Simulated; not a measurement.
# BF₂H₄NSi: one molecule under many settings, part 2 of 2

Gaussian basis; the settings change from run to run.

### Step 7. LC-wPBE/cc-pVTZ-DK

in.yaml reads:

```yaml
crystal:
  periodic: [false, false, false]
  atoms:
    - {symbol: B, position_ang: [-0.263322, 0.782757, 1.316484]}
    - {symbol: N, position_ang: [-0.382364, -0.305953, 0.437264]}
    - {symbol: Si, position_ang: [0.371227, -0.404236, -1.098707]}
    - {symbol: F, position_ang: [1.339714, -1.657528, -1.151983]}
    - {symbol: F, position_ang: [-0.719624, -0.672669, -2.216602]}
    - {symbol: H, position_ang: [-0.826106, 0.756641, 2.370461]}
    - {symbol: H, position_ang: [0.405034, 1.718503, 0.984831]}
    - {symbol: H, position_ang: [-0.951805, -1.086273, 0.737426]}
    - {symbol: H, position_ang: [1.115744, 0.822459, -1.396273]}
basis:
  gaussian: {orbitals: cc-pVTZ-DK}
hamiltonian: {xc: {name: LC-wPBE}}
output: {forces: true}
```

Started as:

```sh
> dft run in.yaml --threads 2 --pin off --events-out ev --progress --plain --max-ram 4352MiB
```

Output (excerpt; [...] marks lines left out):

```text
Functional definition: LC-wPBE
  name "LC-wPBE"
  cite "Vydrov & Scuseria, J. Chem. Phys. 125, 234109 (2006) doi:10.1063/1.2409292"
  cite "Heyd & Scuseria, J. Chem. Phys. 120, 7274 (2004) doi:10.1063/1.1668634"
  cite "Ernzerhof & Perdew, J. Chem. Phys. 109, 3313 (1998) doi:10.1063/1.476928"
  cite "Perdew, Burke & Ernzerhof, Phys. Rev. Lett. 77, 3865 (1996) doi:10.1103/PhysRevLett.77.3865"
  parent pbe
[...]
1192 factors; their error is unknown
373 factors; integrals over basis functions are off by at most 3.0e-5 eV
[...]
mean field -15566.71551577 eV, -572.0662437059 hartree, gradient 6.6e-6 eV, S^2 0.000000; 0 other end points of the search recorded, 0 dependent functions left out
[...]
reference -15566.71551578 eV, -572.0662437061 hartree; 24, 24 occupied and 186, 186 virtual orbitals, 1192 factors
Total energy: -15566.71551578 eV, -572.0662437061 hartree
Relativity: scalar
Atom 0 at    -0.263322     0.782757     1.316484 Å, force     0.004995    -0.011481    -0.022169 eV/Å
Atom 1 at    -0.382364    -0.305953     0.437264 Å, force    -0.081758    -0.049323     0.108055 eV/Å
Atom 2 at     0.371227    -0.404236    -1.098707 Å, force     0.074876     0.426674     0.250965 eV/Å
Atom 3 at     1.339714    -1.657528    -1.151983 Å, force     0.251727    -0.327196    -0.006871 eV/Å
Atom 4 at    -0.719624    -0.672669    -2.216602 Å, force    -0.288777    -0.067061    -0.286737 eV/Å
Atom 5 at    -0.826106     0.756641     2.370461 Å, force     0.025603     0.005274    -0.043814 eV/Å
Atom 6 at     0.405034     1.718503     0.984831 Å, force    -0.028393    -0.032858     0.019972 eV/Å
Atom 7 at    -0.951805    -1.086273     0.737426 Å, force     0.047176     0.069867    -0.017576 eV/Å
Atom 8 at     1.115744     0.822459    -1.396273 Å, force    -0.005448    -0.013896    -0.001824 eV/Å
Dipole moment:    -0.090717     0.007873     0.160474 e Å
```

Wall time 5.5 s (2 threads of Intel Xeon Platinum 8488C, shared host); peak memory 0.36 GiB.

Largest force 0.501 eV/Å, dipole 0.89 D.

### Step 8. B3LYP/def2-mTZVPP

in.yaml: that of step 7 with these lines changed.

```diff
@@ -13,4 +13,4 @@
 basis:
-  gaussian: {orbitals: cc-pVTZ-DK}
-hamiltonian: {xc: {name: LC-wPBE}}
+  gaussian: {orbitals: def2-mTZVPP}
+hamiltonian: {xc: {name: B3LYP}}
 output: {forces: true}
```

The command is unchanged.

Output (excerpt; [...] marks lines left out):

```text
Functional definition: B3LYP
  name "B3LYP"
  cite "Stephens, Devlin, Chabalowski & Frisch, J. Phys. Chem. 98, 11623 (1994) doi:10.1021/j100096a001"
  cite "Becke, Phys. Rev. A 38, 3098 (1988) doi:10.1103/PhysRevA.38.3098"
  cite "Lee, Yang & Parr, Phys. Rev. B 37, 785 (1988) doi:10.1103/PhysRevB.37.785"
  cite "Vosko, Wilk & Nusair, Can. J. Phys. 58, 1200 (1980) doi:10.1139/p80-159"
[...]
1113 factors; their error is unknown
[...]
mean field -15552.13098374 eV, -571.5302720394 hartree, gradient 1.6e-5 eV, S^2 0.000000; 0 other end points of the search recorded, 0 dependent functions left out
[...]
reference -15552.13124647 eV, -571.5302816945 hartree; 24, 24 occupied and 114, 114 virtual orbitals, 1113 factors
Total energy: -15552.13124647 eV, -571.5302816945 hartree
Atom 0 at    -0.263322     0.782757     1.316484 Å, force     0.000707     0.174652     0.174910 eV/Å
Atom 1 at    -0.382364    -0.305953     0.437264 Å, force    -0.055222     0.019553     0.128089 eV/Å
Atom 2 at     0.371227    -0.404236    -1.098707 Å, force     0.217378     0.527445     0.065365 eV/Å
Atom 3 at     1.339714    -1.657528    -1.151983 Å, force     0.307215    -0.400541    -0.020649 eV/Å
Atom 4 at    -0.719624    -0.672669    -2.216602 Å, force    -0.345325    -0.087835    -0.358679 eV/Å
Atom 5 at    -0.826106     0.756641     2.370461 Å, force     0.050268     0.009894    -0.086612 eV/Å
Atom 6 at     0.405034     1.718503     0.984831 Å, force    -0.068902    -0.080768     0.049402 eV/Å
Atom 7 at    -0.951805    -1.086273     0.737426 Å, force    -0.053699    -0.068025     0.034148 eV/Å
Atom 8 at     1.115744     0.822459    -1.396273 Å, force    -0.052421    -0.094377     0.014027 eV/Å
Dipole moment:    -0.083700     0.021649     0.159748 e Å
```

Run time: 3.3 s. Hardware: 2 threads of Intel Xeon Platinum 8488C, shared host; peak memory 0.33 GiB.

Largest force 0.574 eV/Å, dipole 0.87 D.

### Step 9. SVWN5/def2-mTZVP

Options: atoms shaken by 0.08 Å, a point charge of 2.00 e beside it.

in.yaml reads:

```yaml
crystal:
  periodic: [false, false, false]
  atoms:
    - {symbol: B, position_ang: [-0.165890, 0.725391, 1.240863]}
    - {symbol: N, position_ang: [-0.345392, -0.469664, 0.353162]}
    - {symbol: Si, position_ang: [0.306753, -0.440537, -1.144577]}
    - {symbol: F, position_ang: [1.238972, -1.599377, -1.012776]}
    - {symbol: F, position_ang: [-0.733371, -0.772869, -2.171913]}
    - {symbol: H, position_ang: [-0.784797, 0.791326, 2.315505]}
    - {symbol: H, position_ang: [0.439184, 1.679921, 1.089664]}
    - {symbol: H, position_ang: [-0.885103, -1.054370, 0.610184]}
    - {symbol: H, position_ang: [1.058814, 0.917490, -1.502871]}
basis:
  gaussian: {orbitals: def2-mTZVP, point_charges: [{charge: 2.00, position_ang: [4.944, -0.976, 0.582]}]}
hamiltonian: {xc: {name: SVWN5}}
output: {forces: true}
```

The command is unchanged.

Output (excerpt; [...] marks lines left out):

```text
Functional definition: SVWN5
  name "SVWN5"
  cite "Dirac, Proc. Camb. Phil. Soc. 26, 376 (1930) doi:10.1017/S0305004100016108"
  cite "Slater, Phys. Rev. 81, 385 (1951) doi:10.1103/PhysRev.81.385"
  cite "Vosko, Wilk & Nusair, Can. J. Phys. 58, 1200 (1980) doi:10.1139/p80-159"
[...]
988 factors; their error is unknown
[...]
mean field -15462.77538711 eV, -568.2465144308 hartree, gradient 1.8e-5 eV, S^2 0.000000; 0 other end points of the search recorded, 0 dependent functions left out
[...]
reference -15462.77542993 eV, -568.2465160043 hartree; 24, 24 occupied and 86, 86 virtual orbitals, 988 factors
Total energy: -15462.77542993 eV, -568.2465160043 hartree
Atom 0 at    -0.165890     0.725391     1.240863 Å, force    -2.457353    -3.070493     0.401929 eV/Å
Atom 1 at    -0.345392    -0.469664     0.353162 Å, force     9.053001    13.872272    -0.480789 eV/Å
Atom 2 at     0.306753    -0.440537    -1.144577 Å, force    -0.075031     5.531495     0.015098 eV/Å
Atom 3 at     1.238972    -1.599377    -1.012776 Å, force     4.613766    -4.284184    -0.373183 eV/Å
Atom 4 at    -0.733371    -0.772869    -2.171913 Å, force    -2.350571    -0.757841    -2.854071 eV/Å
Atom 5 at    -0.784797     0.791326     2.315505 Å, force     0.333360    -0.516891    -0.704545 eV/Å
Atom 6 at     0.439184     1.679921     1.089664 Å, force     1.341588     1.026526    -1.059944 eV/Å
Atom 7 at    -0.885103    -1.054370     0.610184 Å, force    -9.675582   -10.318705     4.710705 eV/Å
Atom 8 at     1.058814     0.917490    -1.502871 Å, force    -0.559678    -1.424823     0.424720 eV/Å
Dipole moment:    -0.448419     0.120871     0.007423 e Å
```

Wall time 1.3 s (2 threads of Intel Xeon Platinum 8488C, shared host).

Largest force 16.572 eV/Å, dipole 2.23 D.

### Step 10. B97/STO-3G

Options: multiplicity 3, a point charge of 1.00 e beside it.

in.yaml reads:

```yaml
crystal:
  periodic: [false, false, false]
  atoms:
    - {symbol: B, position_ang: [-0.263322, 0.782757, 1.316484]}
    - {symbol: N, position_ang: [-0.382364, -0.305953, 0.437264]}
    - {symbol: Si, position_ang: [0.371227, -0.404236, -1.098707]}
    - {symbol: F, position_ang: [1.339714, -1.657528, -1.151983]}
    - {symbol: F, position_ang: [-0.719624, -0.672669, -2.216602]}
    - {symbol: H, position_ang: [-0.826106, 0.756641, 2.370461]}
    - {symbol: H, position_ang: [0.405034, 1.718503, 0.984831]}
    - {symbol: H, position_ang: [-0.951805, -1.086273, 0.737426]}
    - {symbol: H, position_ang: [1.115744, 0.822459, -1.396273]}
basis:
  gaussian: {orbitals: STO-3G, point_charges: [{charge: 1.00, position_ang: [5.457, 0.883, 0.948]}]}
magnetization: {spin_polarized: true, initial_magnetization: 2}
hamiltonian: {xc: {name: B97}}
```

Launched as before.

Output (excerpt; [...] marks lines left out):

```text
Functional definition: B97
  name "B97"
  cite "Becke, J. Chem. Phys. 107, 8554 (1997) doi:10.1063/1.475007"
[...]
      + integral(e_c_pw_opposite_spin*poly(b97_u_opposite, cos0, cos1, cos2))
431 factors; integrals over basis functions are off by at most 3.2e-5 eV
[...]
mean field -15337.03794981 eV, -563.6257488379 hartree, gradient 1.1e-5 eV, S^2 2.004126; 6 other end points of the search recorded, 0 dependent functions left out
reference -15337.03796316 eV, -563.6257493286 hartree; 25, 23 occupied and 8, 10 virtual orbitals, 431 factors
Total energy: -15337.03796316 eV, -563.6257493286 hartree
```

Run time: 5.5 s. Hardware: 2 threads of Intel Xeon Platinum 8488C, shared host; peak memory 0.25 GiB.

⟨S²⟩ 2.004.

### Step 11. The runs in one table

| level | charge | multiplicity | geometry | functions | energy (eV) | time |
| --- | --- | --- | --- | --- | --- | --- |
| rPW86-PBE/aug-pcseg-2 | 0 | 1 | relaxed | 326 | -15573.696 | 13 s |
| SPW92/cc-pVTZ | 0 | 1 | relaxed | 210 | -15464.715 | 17 s |
| r2SCAN/def2-SVP | -1 | 2 | relaxed | 94 | -15531.243 | 7 s |
| PBE/def2-mTZVP | 0 | 1 | shaken | 110 | -15537.357 | 1.8 s |
| HSE06/def2-TZVPP | 0 | 1 | relaxed | 222 | -15540.053 | 7 s |
| LC-wPBE/cc-pVTZ-DK | 0 | 1 | relaxed | 210 | -15566.716 | 5.5 s |
| B3LYP/def2-mTZVPP | 0 | 1 | relaxed | 138 | -15552.131 | 3.3 s |
| SVWN5/def2-mTZVP | 0 | 1 | shaken, point charge | 110 | -15462.775 | 1.3 s |
| B97/STO-3G | 0 | 3 | relaxed, point charge | 33 | -15337.038 | 5.5 s |

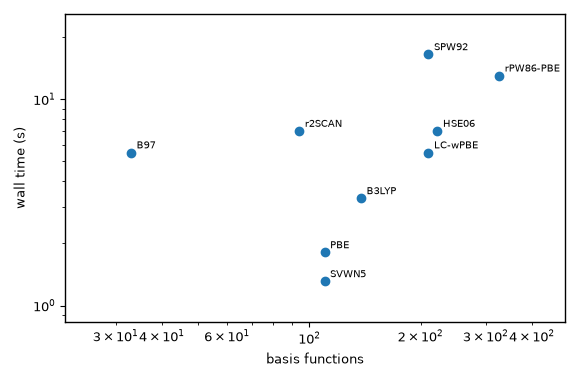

Wall time against the number of basis functions (shared host).

### Step 12. Results

What follows sums up all 2 parts.

```
                                         quantity                    value
                                             runs                        9
                                         quickest  SVWN5/def2-mTZVP, 1.3 s
                                          slowest      SPW92/cc-pVTZ, 17 s
spread of total energies, same state and geometry                 109.0 eV
                  dipole, same state and geometry           0.79 to 0.91 D
```

In words: SPW92/cc-pVTZ took 13 times as long as SVWN5/def2-mTZVP. The jobs differ in tasks and options as well as level. The totals spread over 109 eV; they can't be compared across methods or bases. Some of these runs are scalar-relativistic and others not, which shifts the totals of all-electron atoms past neon by eV; core potentials, where a basis has them, take the core out of the total altogether. At the PBE0-D4/def2-TZVP geometry and in the same state, runs without warnings or point charges leave forces up to 0.57 eV/Å (B3LYP/def2-mTZVPP), against 5.1 eV/Å where the atoms were moved. At that geometry and state the dipole changes by 14 % between the lowest and highest value.
